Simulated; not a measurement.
## Single-point calculation, with input and output: Al$_{63}$W (part 1 of 3)

Al$_{63}$W (defect cell, 64 atoms in the cell), computed with DFT PBE, scalar-relativistic, plane waves, PAW, spin-polarised.

The structure derives from a Materials Project entry.

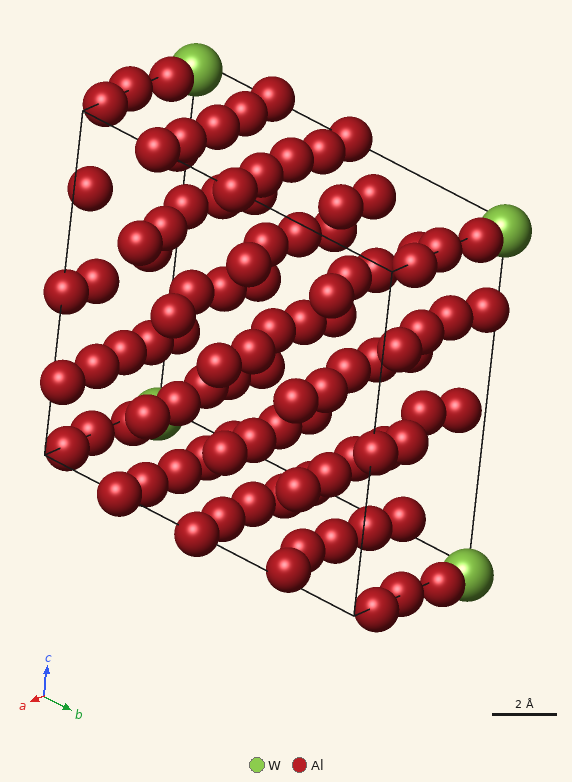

Fig. 1: The structure (spheres-only view of the cell of the calculation, seen slightly off an axis).

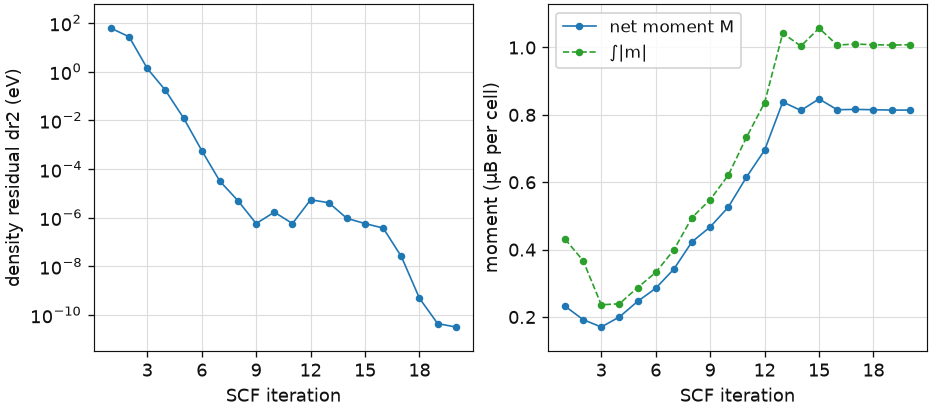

Fig. 2: Convergence of the self-consistent field: density residual dr2 and magnetic moment against the SCF iteration. The residual falls unevenly and jumps up by a factor of two or more 2 times on the way down. The net moment goes from 0.2 to 0.8 μB per cell.

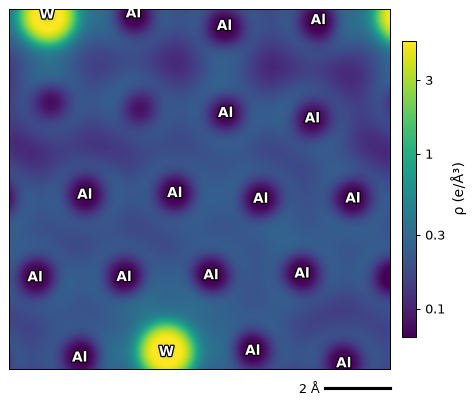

Fig. 3: Valence pseudo-density on the (001) plane of the calculation cell. Al–W (2.66 Å): ρ is about 0.37 e/Å³ halfway. Al–Al (2.66 Å): the density is about 0.25 e/Å³ at the midpoint. Al–W (2.66 Å): the density is about 0.37 e/Å³ at the midpoint. Al–Al (2.68 Å): ρ at the midpoint is about 0.25 e/Å³. Al–Al (2.74 Å): the density is about 0.24 e/Å³ at the midpoint. Away from the nuclei the density in this plane falls to 0.11 e/Å³ at its lowest. Core electrons are frozen (PAW), so the fields are smoothed inside the atomic spheres.

These pictures come from the run below.

Input file
```yaml
crystal:
  lattice:
    - [-6.364875, 6.364875, 6.364875]
    - [6.364875, -6.364875, 6.364875]
    - [6.364875, 6.364875, -6.364875]
  atoms:
    - { symbol: W, position: [0.0421026922, 0.0129637326, -0.0158192507], spin: 0.2 }
    - { symbol: Al, position: [0.012347336, 0.0350180841, 0.2293111965], spin: 0.2 }
    - { symbol: Al, position: [-0.0483729427, -0.005080096, 0.4644755661] }
    - { symbol: Al, position: [0.0617372481, -0.0105221508, 0.7458895288], spin: 0.2 }
    - { symbol: Al, position: [0.0083082367, 0.2448768768, 0.0026574057], spin: 0.2 }
    - { symbol: Al, position: [-0.0254273218, 0.2934099808, 0.2441543061] }
    - { symbol: Al, position: [0.0424716031, 0.2746822676, 0.4988134433] }
    - { symbol: Al, position: [0.0240394438, 0.2281766483, 0.725941247] }
    - { symbol: Al, position: [-0.0249098159, 0.4841985522, -0.00707477] }
    - { symbol: Al, position: [-0.0524355524, 0.5330341665, 0.2474072825] }
    - { symbol: Al, position: [0.012116163, 0.5073894041, 0.4998643784] }
    - { symbol: Al, position: [0.0532547434, 0.494140853, 0.7471505606] }
    - { symbol: Al, position: [-0.0128727428, 0.7801689401, 0.0291137398], spin: 0.2 }
    - { symbol: Al, position: [-0.0874353495, 0.757433652, 0.240712264] }
    - { symbol: Al, position: [-0.0062050487, 0.74770266, 0.5062290189] }
    - { symbol: Al, position: [0.0393167091, 0.7577486304, 0.7962318411] }
    - { symbol: Al, position: [0.2937147683, 0.0249593565, -0.0003108997], spin: 0.2 }
    - { symbol: Al, position: [0.2588661992, 0.0413478257, 0.2369820837] }
    - { symbol: Al, position: [0.1965287111, -0.0161194927, 0.471718138] }
    - { symbol: Al, position: [0.2963216883, -0.0400388042, 0.7438648488] }
    - { symbol: Al, position: [0.2503199449, 0.2475389589, -0.0030359516] }
    - { symbol: Al, position: [0.2256705796, 0.27781492, 0.241657863], spin: 0.2 }
    - { symbol: Al, position: [0.28208405, 0.2534719223, 0.4952627175] }
    - { symbol: Al, position: [0.2810143081, 0.2177492514, 0.7470611671] }
    - { symbol: Al, position: [0.2306277677, 0.4914267039, -0.0021536368] }
    - { symbol: Al, position: [0.1992032528, 0.5279238445, 0.2542780697] }
    - { symbol: Al, position: [0.2648913298, 0.5033492248, 0.5126177235] }
    - { symbol: Al, position: [0.3011336645, 0.4704199707, 0.7574723137] }
    - { symbol: Al, position: [0.2309069497, 0.7628986346, 0.0307368355] }
    - { symbol: Al, position: [0.1639003079, 0.7581357622, 0.2503151503] }
    - { symbol: Al, position: [0.2311474785, 0.728861006, 0.5039688405] }
    - { symbol: Al, position: [0.2694366262, 0.7079292114, 0.760051459] }
    - { symbol: Al, position: [0.5283415283, -0.0193859941, -0.0148826143] }
    - { symbol: Al, position: [0.5195164367, 0.0489485902, 0.250046585] }
    - { symbol: Al, position: [0.4305481784, -0.0453326134, 0.4845567691] }
    - { symbol: Al, position: [0.5596157078, -0.0360547542, 0.7432802938] }
    - { symbol: Al, position: [0.5069970532, 0.2531300598, -0.0017055931] }
    - { symbol: Al, position: [0.4994463029, 0.3036343436, 0.2687019065] }
    - { symbol: Al, position: [0.5405249682, 0.2416441493, 0.5179974862] }
    - { symbol: Al, position: [0.5054125411, 0.1833548168, 0.7339740052] }
    - { symbol: Al, position: [0.4669105162, 0.4762974947, 0.0014095524] }
    - { symbol: Al, position: [0.4473847545, 0.5243766638, 0.2465326052] }
    - { symbol: Al, position: [0.523217623, 0.4983052104, 0.5238657863] }
    - { symbol: Al, position: [0.5347361905, 0.4503546, 0.7523550127] }
    - { symbol: Al, position: [0.4609985419, 0.738014527, 0.0161540957] }
    - { symbol: Al, position: [0.4197898209, 0.7588677541, 0.2589005583] }
    - { symbol: Al, position: [0.4892882529, 0.7292068658, 0.5114650964] }
    - { symbol: Al, position: [0.5229916055, 0.7122432595, 0.7775037945] }
    - { symbol: Al, position: [0.7981475415, -0.0003706535, -0.0108906474], spin: 0.2 }
    - { symbol: Al, position: [0.7805162108, 0.0569869801, 0.2520427684] }
    - { symbol: Al, position: [0.6932438129, -0.0021772528, 0.4584419715] }
    - { symbol: Al, position: [0.8185266556, -0.0112184483, 0.7420284215] }
    - { symbol: Al, position: [0.7528093594, 0.2374271863, -0.0109210036] }
    - { symbol: Al, position: [0.7404478479, 0.3041736905, 0.2541035056] }
    - { symbol: Al, position: [0.7962662914, 0.2779753938, 0.5044794264] }
    - { symbol: Al, position: [0.7526856657, 0.2080603345, 0.7192645021] }
    - { symbol: Al, position: [0.7212175932, 0.4733553531, -0.0060844864] }
    - { symbol: Al, position: [0.696441929, 0.532968716, 0.2473797026] }
    - { symbol: Al, position: [0.786014493, 0.5302902776, 0.5171760582] }
    - { symbol: Al, position: [0.8020751101, 0.4937548728, 0.7553773231] }
    - { symbol: Al, position: [0.6965710935, 0.7204187137, 0.0132274376] }
    - { symbol: Al, position: [0.6699429126, 0.7662991598, 0.2530027391] }
    - { symbol: Al, position: [0.7418467165, 0.7499405694, 0.5010216204] }
    - { symbol: Al, position: [0.7866435355, 0.7522491788, 0.7829853749], spin: 0.2 }
magnetization:
  spin_polarized: true
basis:
  ecutwfc: 420
  fft_grid_basis: typed
kpoints:
  mp_grid: { grid: [1, 1, 1] }
hamiltonian:
  xc: pbe
  pseudopotentials: { kind: paw }
scf:
  occupations: { method: gaussian, width: 0.05 }
output:
  forces: true
  stress: false
  eigenvalues: true
  bader: true
  write_density: true
  volumetric_format: npy
  populations: true
```

Run as:
```bash
dft run input.yaml --threads 4 --pin off --max-ram 10240MiB --backend cpu --events-out ev --progress --plain --runs-dir out
```

Log
```
Engine: dft, x86_64-unknown-linux-gnu
Pseudopotentials: kind: paw
Pseudopotential: W, paw, valence charge 14, recommended cutoff 420 eV (normal), W.paw
Pseudopotential: Al, paw, valence charge 3, recommended cutoff 420 eV (normal), Al.paw
Functional definition: PBE
  parameter kappa = 0.804
  parameter beta = 0.06672455060314922
  exchange = pbe_x(kappa = kappa, mu = beta*pi^2/3)
  correlation = pbe_c(beta = beta)
Crystal: 64 atoms, lattice volume = 1031.406 Å³
Basis set: ecut = 420 eV, 20209 PW (Γ), exchange–correlation on 150×150×150 points (8 copies of the dense FFT grid, shifted against one another)
Bands: 167, of which v1, the nominal top of the filled ones, is band 102 counted from 1 (101 counted from 0)
Symmetry: 1 space group operations
Space group: P1 (ITA 1), of the structure as read, at distance tolerance 1.0e-4 Å
Magnetic group: BNS 1.1 (UNI 1), of the structure as read, at distance tolerance 1.0e-4 Å
k-points: 1
Non-local potential: W, projectors of the file, l = 0: 3, l = 1: 2, l = 2: 2, l = 3: 1
Non-local potential: Al, projectors of the file, l = 0: 2, l = 1: 2, l = 2: 1
PAW form: soft (Blöchl's): semilocal exchange-correlation on the pseudo side does not see the compensation charge
PAW one-centre angular grid: W, 590 points (default); XC on 64 Gauss nodes
PAW one-centre angular grid: Al, 110 points (default); XC on 64 Gauss nodes
Initial density: superposition of atomic densities (chi_scale 0.1, normalization cell, long waves kept (reshape's long-wave potential 0.22 eV rms))
Starting moments: Σ|m| = 1.8 μB on 9 of 64 sites
Initial wavefunctions: pseudopotential atomic-orbital guess
Functional: x = pbe(κ = 0.804, μ = 0.2195149727645171), c = pbe(β = 0.06672455060314922)
```

Time and hardware: the run behind this (64 atoms in its input) took 3 min on 4 threads of Intel Xeon 6975P-C (Granite Rapids), with a peak memory of 1.5 GiB. The host was shared with other jobs. The program was a development build.
